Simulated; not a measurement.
# Electronic density of states of Ti₃In

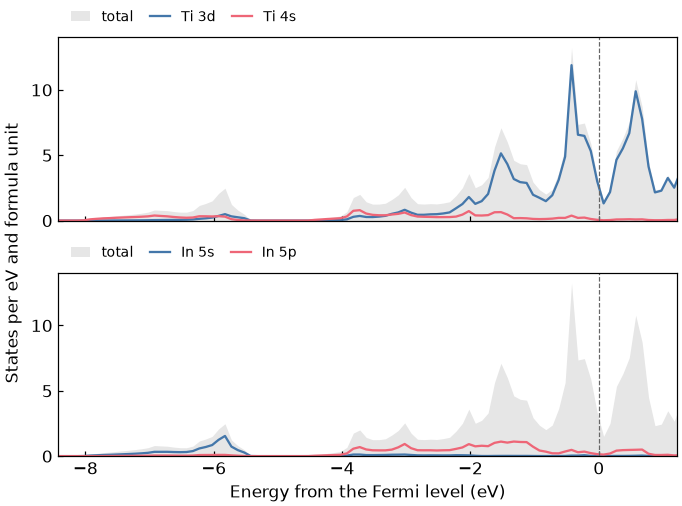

Ti₃In, hexagonal, space group P6₃/mmc (No. 194), with a = 5.903 Å and c = 4.774 Å. An LDA calculation by the program (a plane-wave cutoff of 420 eV and 6 × 6 × 8 k-points); the density of states was taken on 12 × 12 × 10 k-points. Zero is the Fermi level.

At the Fermi level the density of states is 2.7 states per eV and formula unit, mostly Ti 3d (88 %). The Fermi level lies at a dip of the curve, which within 1.2 eV rises to 13 below and 11 above. In the bands from −4.2 to 0 eV the Ti 3d states hold 2.9 electrons per atom, on average at −1.1 eV. From the Fermi level filled states run without a break down to −4.2 eV; the lowest 1 eV of this range is a mix of Ti 4s (37 %), In 5p (33 %) and Ti 3d (21 %). The tallest filled peak in the plot stands near −0.4 eV and is mostly Ti 3d (88 %).

Spin–orbit coupling is left out; with In it would split and shift some states. Whether Ti₃In takes this structure at room conditions isn't tested here.

The run (SCF, states at listed k-points, bands and DOS, LDA, Ti3In, 8 atoms, k-mesh 6×6×8, cutoff 420 eV, dense mesh 12×12×10) took 21 s on 4 threads of Arm Neoverse V2, shared host.
